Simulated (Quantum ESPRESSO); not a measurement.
# The crystal structure of ZrW₂

ZrW₂ in the cubic space group Fd3̄m, with a = 7.568 Å. This is the relaxed structure, by PBEsol in Quantum ESPRESSO.

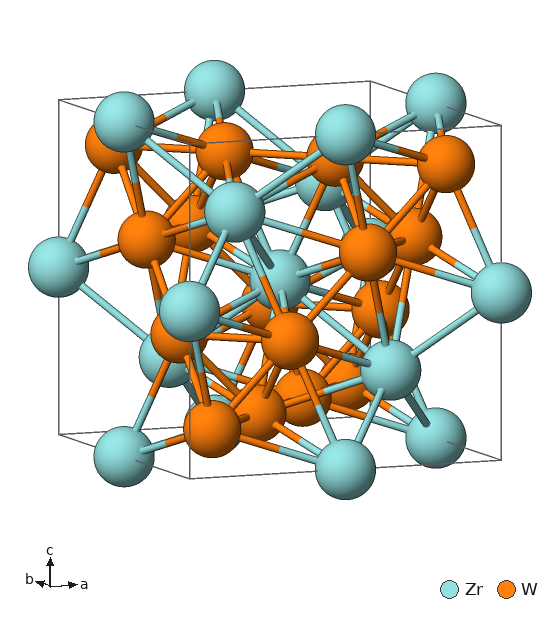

Thin lines mark the conventional cell.

Around each Zr lie twelve W and four Zr, twelve at 3.14 Å and four at 3.28 Å. Each W has six W neighbours, 2.68 Å away.

With 8 formula units in a cell of 433.5 Å³ the density is 14.06 g/cm³.

Cost of the run (Quantum ESPRESSO's pw.x, cell relaxation, PBEsol, ZrW2, 6 atoms, k-mesh 8×8×8, cutoff 612.3 eV): 3.8 min of wall time on 4 MPI ranks of Arm Neoverse V1, shared host.

[This study's Quantum ESPRESSO runs used version 7.5.]
